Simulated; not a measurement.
## Run report: K$_{3}$Al, single-point calculation

The run: single-point calculation of K$_{3}$Al (P6₃/mmc, 8 atoms in the cell). Method and program: DFT, PBE, plane waves, PAW, no spin polarisation.

The structure was made by swapping elements on the sites of another compound; it need not be a known phase.

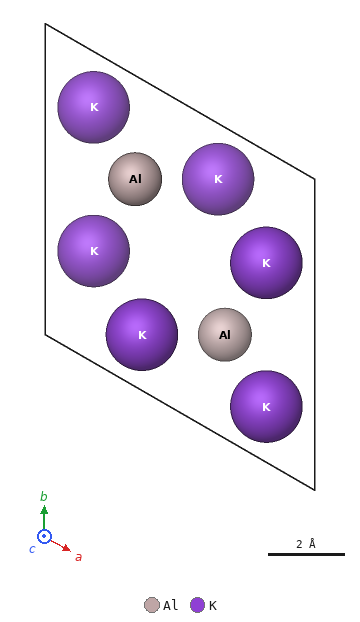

Figure 1. The structure as given in the input (spheres-only view of the cell of the calculation, along the c axis).

**Input**
```yaml
crystal:
  lattice:
    - [8.2218795231, 0.0, 0.0]
    - [-4.1109397615, 7.1203565339, 0.0]
    - [0.0, 0.0, 6.5464502568]
  atoms:
    - { symbol: Al, position: [0.6666666667, 0.3333333333, 0.25] }
    - { symbol: Al, position: [0.3333333333, 0.6666666667, 0.75] }
    - { symbol: K, position: [0.3587253178, 0.1793626589, 0.75] }
    - { symbol: K, position: [0.8206373411, 0.1793626589, 0.75] }
    - { symbol: K, position: [0.8206373411, 0.6412746822, 0.75] }
    - { symbol: K, position: [0.6412746822, 0.8206373411, 0.25] }
    - { symbol: K, position: [0.1793626589, 0.8206373411, 0.25] }
    - { symbol: K, position: [0.1793626589, 0.3587253178, 0.25] }
basis:
  ecutwfc: 420
  xc_grid: 3
kpoints:
  mp_grid: { grid: [6, 6, 6] }
hamiltonian:
  xc: pbe
scf:
  occupations: { method: gaussian, width: 0.1 }
output:
  forces: true
  eigenvalues: true
  stress: true
```

Machine: 2 threads of AMD EPYC (Zen 3), 32 GiB of memory available, shared host.

Command:
```bash
dft run input.yaml --threads 2 --pin off --max-ram 5120MiB --backend cpu --events-out ev --progress --plain --runs-dir out
```

**Output**
```
Engine: dft, x86_64-unknown-linux-gnu
Pseudopotentials: kind: paw
Pseudopotential: Al, paw, valence charge 3, recommended cutoff 420 eV (normal), Al.paw
Pseudopotential: K, paw, valence charge 9, recommended cutoff 420 eV (normal), K.paw
Functional definition: PBE
  parameter kappa = 0.804
  parameter beta = 0.06672455060314922
  exchange = pbe_x(kappa = kappa, mu = beta*pi^2/3)
  correlation = pbe_c(beta = beta)
Crystal: 8 atoms, lattice volume = 383.247 Å³
Basis set: ecut = 420 eV, 7479 PW (Γ), exchange–correlation on 180×180×135 points (27 copies of the dense FFT grid, shifted against one another)
Bands: 38, of which v1, the nominal top of the filled ones, is band 30 counted from 1 (29 counted from 0)
Symmetry: 24 space group operations
Space group: P63/mmc (ITA 194), of the structure as read, at distance tolerance 7.3e-5 Å
k-points: 28 of 216
Non-local potential: Al, projectors of the file, l = 0: 2, l = 1: 2, l = 2: 1
Non-local potential: K, projectors of the file, l = 0: 3, l = 1: 2, l = 2: 2
PAW form: soft (Blöchl's): semilocal exchange-correlation on the pseudo side does not see the compensation charge
PAW one-centre angular grid: Al, 110 points (default); XC on 64 Gauss nodes
PAW one-centre angular grid: K, 110 points (default); XC on 64 Gauss nodes
Initial density: superposition of atomic densities (neutral atoms: chi_scale 0, normalization atom), corrected by the library's trained network
Initial wavefunctions: pseudopotential atomic-orbital guess
Functional: x = pbe(κ = 0.804, μ = 0.2195149727645171), c = pbe(β = 0.06672455060314922)
SCF iter   1: F=—  HF=-10299.382594 eV  |F-HF|=—  |Δ(HF+E_count)|=         —  Δρ=8.67e-4  dr2=6.49e-3  ethr=1.77e-3  ⟨swp⟩=9.8  Hψ=5389  notcnv=0
preconditioner: auto → Kerker (q_TF=auto, 2.003 Å⁻¹)  [metal: Δε(μ)=0.027 eV  Ē_g=3.231 eV  σ=0.100 eV  W_gap=0.15  n_scr=46 (ndim 8)  ℏωp=6.6 eV  f_vac=0.000  D(μ)=6.60/eV (n_scr^D=32)]
SCF iter   2: F=—  HF=-10299.384044 eV  |F-HF|=—  |Δ(HF+E_count)|=   1.45e-3  Δρ=6.22e-4  dr2=3.90e-3  ethr=1.08e-5  ⟨swp⟩=2.0  Hψ=1419  notcnv=0
SCF iter   3: F=—  HF=-10299.384747 eV  |F-HF|=—  |Δ(HF+E_count)|=   7.03e-4  Δρ=1.78e-4  dr2=5.40e-4  ethr=6.50e-6  ⟨swp⟩=2.0  Hψ=1189  notcnv=0
SCF iter   4: F=—  HF=-10299.384753 eV  |F-HF|=—  |Δ(HF+E_count)|=   6.04e-6  Δρ=8.80e-5  dr2=1.83e-4  ethr=9.00e-7  ⟨swp⟩=1.0  Hψ=1016  notcnv=0
SCF iter   5: F=—  HF=-10299.384743 eV  |F-HF|=—  |Δ(HF+E_count)|=   9.81e-6  Δρ=2.41e-5  dr2=1.60e-5  ethr=3.06e-7  ⟨swp⟩=2.0  Hψ=1093  notcnv=0
SCF iter   6: F=—  HF=-10299.384869 eV  |F-HF|=—  |Δ(HF+E_count)|=   1.26e-4  Δρ=6.20e-6  dr2=3.47e-7  ethr=2.67e-8  ⟨swp⟩=2.0  Hψ=1114  notcnv=0
SCF iter   7: F=-10299.384869 eV  HF=-10299.384869 eV  |F-HF|=1.29e-10  |Δ(HF+E_count)|=   1.12e-7  Δρ=1.78e-6  dr2=2.78e-8  ethr=1.67e-10  ⟨swp⟩=11.5  Hψ=5005  notcnv=0
SCF 1 converged in 7 iterations: F = -10299.384869 eV  dr2 = 2.78e-8
  greatest PAW one-centre occupation: 0.988 electrons in one spin orbital (limit 2), on the K atom at site 6 (counted from 0), in its partial waves of l = 0
```

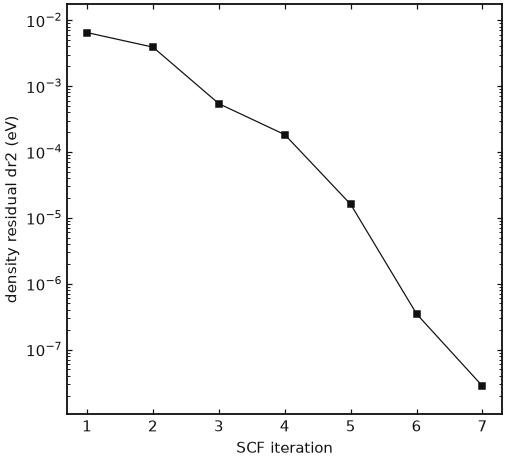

Figure 2. Convergence of the self-consistent field: density residual dr2 against the SCF iteration. The residual falls at every step.

```
SCF converged after 7 iterations
Free energy (F): -10299.384869 eV
Harris-Foulkes:  -10299.384869 eV  (|F-HF|=1.29e-10)
Internal energy: -10299.351691 eV  (E = F + TS)
E sigma→0 (E₀):  -10299.368280 eV
Entropy (-TS):   -0.033179 eV (-4.147 meV/atom)
Fermi energy:    2.895428 eV
--- Per-component energies (eV) ---
  E_band       = -775.831577
  E_kinetic    = 1553.156241
  E_local      = -4210.402818  (includes V_loc(G=0)·N_el)
  E_nonlocal   = 99.963568
  E_hartree    = 1497.123476
  E_xc         = -879.126376
  E_vxc        = -1032.203142  (∫ρ·V_xc dr)
  E_paw        = -5625.451614  (= ΣΔE_a)
  E_vpaw       = -180.597409  (= ΣTr[D̂ρ^β])
  E_aug_tail   = -0.000023  (compensation charges beyond the density's cutoff)
  E_ewald      = -2734.614145
  E_smearing   = -0.033179  (= −TS)
  E_closure    = 0.000000  (closes the sum)
  Σ components = -10299.384869   (vs F -10299.384869, Δ=0.00e0)
--- Forces (eV/Å), atoms counted from 1 ---
  atom   1  Al     0.00000000     0.00000000     0.00000000
  atom   2  Al    -0.00000000    -0.00000000     0.00000000
  atom   3  K     -0.00064250    -0.00037095     0.00000000
  atom   4  K      0.00064250    -0.00037095     0.00000000
  atom   5  K      0.00000000     0.00074189     0.00000000
  atom   6  K      0.00064250     0.00037095     0.00000000
  atom   7  K     -0.00064250     0.00037095     0.00000000
  atom   8  K     -0.00000000    -0.00074189     0.00000000
  max |Σ_I F_I| component: 7.59e-18 eV/Å
--- Stress (GPa, compression-positive) ---
        0.015229       0.000000       0.000000
        0.000000       0.015229       0.000000
        0.000000       0.000000       0.016149
  P = ⅓ Tr σ = 0.0155 GPa (0.155 kbar)
--- Band table (eV; the first three rows and the last of 28) ---
  k-point 0: bands = ["-28.8134", "-28.7996", "-28.7925", "-28.7925", "-28.7859", "-28.7859", "-12.4910", "-12.4503", "-12.3689", "-12.3438", "-12.3438", "-12.3399", "-12.3399", "-12.3009", "-12.3009", "-12.2406", "-12.2406", "-12.2394", "-12.2347", "-12.2347", "-12.2262", "-12.2180", "-12.2180", "-12.1822", "-1.7376", "-1.1432", "2.3472", "2.4745", "2.4745", "2.7002", "2.8395", "2.8395", "3.4684", "3.9566", "4.6705", "5.3004", "5.3004", "5.3433"]
  k-point 1: bands = ["-28.8124", "-28.8005", "-28.7921", "-28.7921", "-28.7864", "-28.7864", "-12.4892", "-12.4556", "-12.3572", "-12.3509", "-12.3509", "-12.3479", "-12.3479", "-12.2860", "-12.2860", "-12.2411", "-12.2411", "-12.2388", "-12.2388", "-12.2356", "-12.2353", "-12.2133", "-12.2133", "-12.1861", "-1.6793", "-1.1580", "2.2351", "2.4650", "2.5398", "2.5398", "2.9163", "2.9163", "3.4756", "3.9390", "4.6345", "4.6345", "4.9694", "5.2483"]
  k-point 2: bands = ["-28.8099", "-28.8030", "-28.7909", "-28.7909", "-28.7876", "-28.7876", "-12.4840", "-12.4661", "-12.3626", "-12.3626", "-12.3571", "-12.3571", "-12.3290", "-12.2662", "-12.2662", "-12.2601", "-12.2492", "-12.2492", "-12.2315", "-12.2315", "-12.2252", "-12.2116", "-12.2116", "-12.1966", "-1.5285", "-1.2191", "2.0323", "2.1132", "2.7245", "2.7245", "3.0546", "3.0546", "3.5313", "3.8074", "4.2016", "4.2016", "4.7905", "4.7905"]
  k-point 27: bands = ["-28.8042", "-28.8042", "-28.7916", "-28.7916", "-28.7892", "-28.7892", "-12.4341", "-12.4341", "-12.3547", "-12.3547", "-12.3471", "-12.3471", "-12.2967", "-12.2967", "-12.2959", "-12.2959", "-12.2774", "-12.2774", "-12.2371", "-12.2371", "-12.2224", "-12.2224", "-12.1970", "-12.1970", "-1.2633", "-1.2633", "1.7629", "1.7629", "2.1709", "2.1709", "3.3245", "3.3245", "3.7621", "3.7621", "4.8214", "4.8214", "5.9603", "5.9603"]
```

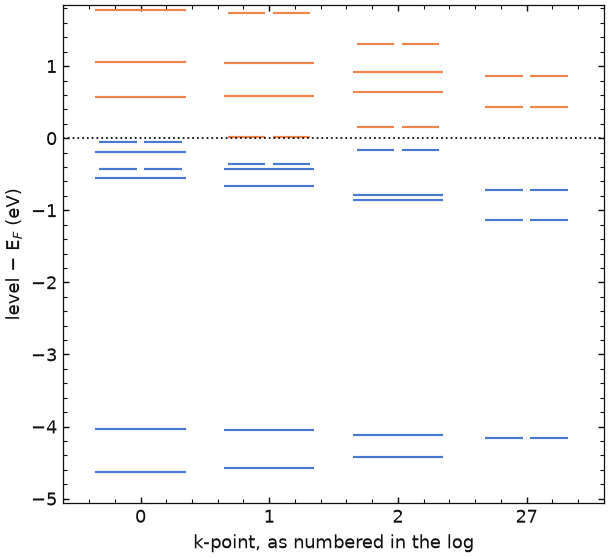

Figure 3. Kohn–Sham levels near the Fermi level (dotted) at the few k-points that the log prints; levels within 0.02 eV of each other stand side by side. The system is metallic on the full mesh.

**Key numbers**

| quantity | value |
| --- | --- |
| outcome | converged |
| space group (tolerance 0.01 Å) | P6₃/mmc (194) |
| electrons treated | 60 |
| free energy | −10299.3849 eV |
| Fermi energy | 2.895 eV |
| gap on the k-point mesh | none (metallic) |
| pressure | 0.02 GPa |
| largest force (length of the vector) | 0.001 eV/Å |
| wall time | 15 s (CPU time 29 s) |
| peak memory | 0.87 GiB |

**Remarks**

Settings chosen away from the usual ones: basis.xc_grid set to 3.
